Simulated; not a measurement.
**Run report: SiHClF2, geometry relaxation**

System: SiHClF2.
Method: RKS PBE0-D4/def2-TZVP.

Figures and captions count atoms from 1; the log counts them from 0 in places.

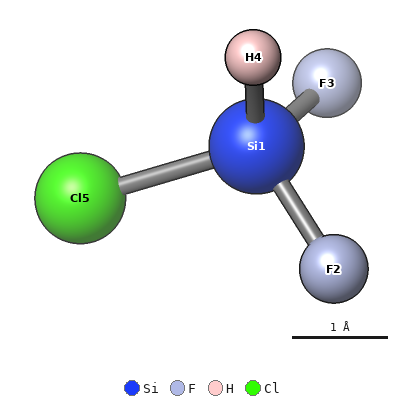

**Figure 1.** The input geometry (ball-and-stick view, seen at a tilt; atoms are numbered from 1 in the order of the input). Bond lengths as drawn: Cl–Si 2.02 Å, F–Si 1.58 Å and H–Si 1.46 Å.

Input file:
```yaml
crystal:
  periodic: [false, false, false]
  atoms:
    - {symbol: Si, position_ang: [-0.950289, 1.896954, 0.022188]}
    - {symbol: F, position_ang: [-0.946102, 0.779254, -1.092567]}
    - {symbol: F, position_ang: [-1.236683, 1.192710, 1.403285]}
    - {symbol: H, position_ang: [-2.003950, 2.873093, -0.265004]}
    - {symbol: Cl, position_ang: [0.868522, 2.766712, 0.086512]}
basis:
  gaussian: {orbitals: def2-TZVP}
hamiltonian: {xc: pbe0, dispersion: d4}
relax: {f_tol: 0.005, max_steps: 200}
```

Run on 8 threads of Oxide Virtual Turin-like, 27 GiB of memory available, shared host.

Run as:
```bash
dft run in.yaml --threads 8 --pin off --events-out ev --progress --plain --max-ram 19148MiB
```

What the program printed:
```
Functional definition: PBE0
  name "PBE0"
  cite "Adamo & Barone, J. Chem. Phys. 110, 6158 (1999) doi:10.1063/1.478522"
  cite "Perdew, Burke & Ernzerhof, Phys. Rev. Lett. 77, 3865 (1996) doi:10.1103/PhysRevLett.77.3865"
  parent pbe
  parameter a = 0.25
  parameter kappa = 0.804
  parameter beta = 0.06672455060314922
  exchange = (1 - a)*pbe_x(kappa = kappa, mu = beta*pi^2/3) + a*exact_x
  correlation = pbe_c(beta = beta)
892 factors; their error is unknown
mean field evaluation 1: about -25843.4365 eV, gradient 4.2e1 eV
mean field evaluation 2: about -25840.4049 eV, gradient 6.4e1 eV
mean field evaluation 4: about -25845.8151 eV, gradient 8.8e-1 eV
mean field evaluation 8: about -25845.9104 eV, gradient 1.4e-1 eV
mean field evaluation 16: about -25845.9104 eV, gradient 2.1e-5 eV
mean field -25845.91042068 eV, -949.8196889728 hartree, gradient 2.1e-5 eV, S^2 0.000000; 0 other end points of the search recorded, 0 dependent functions left out
the calculation of the forces begins
reference -25845.91044386 eV, -949.8196898245 hartree; 25, 25 occupied and 117, 117 virtual orbitals, 892 factors
relax step   1: F+E_penalty+E_count = -25845.99786087 eV  Δ(F+E_penalty+E_count) = +0.000e0 eV  max|allowed force component| = 7.086e-2 eV/Å  Δτ_max = 0.0000 Å  (25 SCF iters, accepted)
these checks for a lower state are left out or cut short: starts, cluster_reference, orbital_swaps, neighbouring_geometries, increment
892 factors; their error is unknown
mean field -25845.91049905 eV, -949.8196918526 hartree, gradient 1.1e-5 eV, S^2 0.000000; 0 other end points of the search recorded, 0 dependent functions left out
the calculation of the forces begins
reference -25845.91052223 eV, -949.8196927045 hartree; 25, 25 occupied and 117, 117 virtual orbitals, 892 factors
relax step   2: F+E_penalty+E_count = -25845.99794809 eV  Δ(F+E_penalty+E_count) = -8.722e-5 eV  max|allowed force component| = 3.742e-2 eV/Å  Δτ_max = 0.0018 Å  (22 SCF iters, accepted)
these checks for a lower state are left out or cut short: starts, cluster_reference, orbital_swaps, neighbouring_geometries, increment
892 factors; their error is unknown
mean field -25845.91052155 eV, -949.8196926795 hartree, gradient 2.0e-5 eV, S^2 0.000000; 0 other end points of the search recorded, 0 dependent functions left out
the calculation of the forces begins
reference -25845.91054473 eV, -949.8196935315 hartree; 25, 25 occupied and 117, 117 virtual orbitals, 892 factors
relax step   3: F+E_penalty+E_count = -25845.99797356 eV  Δ(F+E_penalty+E_count) = -2.546e-5 eV  max|allowed force component| = 3.406e-3 eV/Å  Δτ_max = 0.0007 Å  (21 SCF iters, accepted)
892 factors; their error is unknown
mean field evaluation 32: about -25840.4162 eV, gradient 6.4e1 eV
```

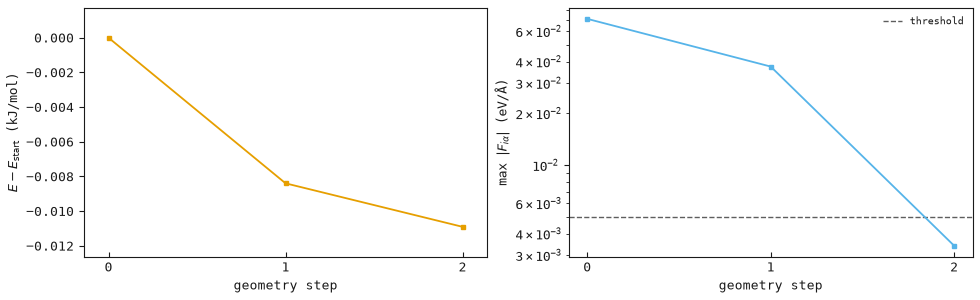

**Figure 2.** Progress of the relaxation, step by step (the first geometry is step 0 here and step 1 in the log). The atoms keep their places after the best rigid fit (all moves are under 0.005 Å). After 2 geometry steps the energy has fallen by 0.01 kJ/mol. Largest force component: 0.071 eV/Å at the start, 0.0034 eV/Å at the end.

```
mean field -25845.91052155 eV, -949.8196926795 hartree, gradient 2.0e-5 eV, S^2 0.000000; 1 other end points of the search recorded, 0 dependent functions left out
the calculation of the forces begins
reference -25845.91054473 eV, -949.8196935315 hartree; 25, 25 occupied and 117, 117 virtual orbitals, 892 factors
Total energy: -25845.99799674 eV, -949.8229073334 hartree
Atom 0 at    -0.951528     1.896320     0.020422 Å, force    -0.002084     0.003406    -0.000911 eV/Å
Atom 1 at    -0.945651     0.778869    -1.091977 Å, force     0.000801    -0.003177    -0.002728 eV/Å
Atom 2 at    -1.235233     1.193313     1.402979 Å, force    -0.001229    -0.001813     0.003370 eV/Å
Atom 3 at    -2.004215     2.874022    -0.264559 Å, force     0.000572     0.000405     0.000745 eV/Å
Atom 4 at     0.868124     2.766198     0.087549 Å, force     0.001940     0.001179    -0.000477 eV/Å
Dipole moment:    -0.109318     0.215828    -0.048557 e Å
```

Trajectory as extended XYZ (Å, eV, eV/Å), 3 frames, from step=1 to step=3:
```
5
Properties=species:S:1:pos:R:3:forces:R:3 step=1 energy=-25845.99786
Si   -0.9503    1.8970    0.0222   -0.0351  -0.0445  -0.0709
F    -0.9461    0.7793   -1.0926    0.0080   0.0367   0.0441
F    -1.2367    1.1927    1.4033    0.0087  -0.0009   0.0115
H    -2.0040    2.8731   -0.2650    0.0048   0.0052   0.0077
Cl    0.8685    2.7667    0.0865    0.0136   0.0036   0.0075
5
Properties=species:S:1:pos:R:3:forces:R:3 step=2 energy=-25845.99795
Si   -0.9516    1.8968    0.0209   -0.0015  -0.0296  -0.0374
F    -0.9456    0.7786   -1.0924    0.0001   0.0273   0.0274
F    -1.2351    1.1933    1.4031   -0.0027  -0.0017   0.0071
H    -2.0046    2.8740   -0.2648    0.0018   0.0008   0.0027
Cl    0.8683    2.7660    0.0876    0.0023   0.0031   0.0002
5
Properties=species:S:1:pos:R:3:forces:R:3 step=3 energy=-25845.99797
Si   -0.9515    1.8963    0.0204   -0.0021   0.0034  -0.0009
F    -0.9457    0.7789   -1.0920    0.0008  -0.0032  -0.0027
F    -1.2352    1.1933    1.4030   -0.0012  -0.0018   0.0034
H    -2.0042    2.8740   -0.2646    0.0006   0.0004   0.0007
Cl    0.8681    2.7662    0.0875    0.0019   0.0012  -0.0005
```

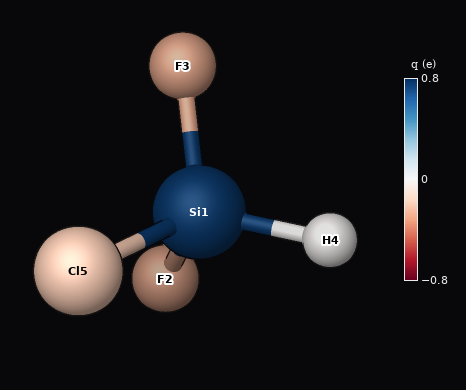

**Figure 3.** Mulliken charges, as the colour of each atom (ball-and-stick view, seen at a tilt; atoms are numbered from 1 in the order of the input; Mulliken charges depend strongly on the basis). By element: Si +0.76, F −0.27, H −0.02 and Cl −0.20 e.

Key numbers:

| quantity | value |
| --- | --- |
| outcome | converged |
| total energy | −25845.9980 eV |
| mean-field energy | −25845.9105 eV |
| dispersion energy | −0.0875 eV |
| SCF solution under orbital rotations | stable |
| largest force (length of the vector) at the end | 0.004 eV/Å |
| dipole moment | 1.19 D |
| wall time | 3.6 s (CPU time 16 s) |
| peak memory | 0.57 GiB |
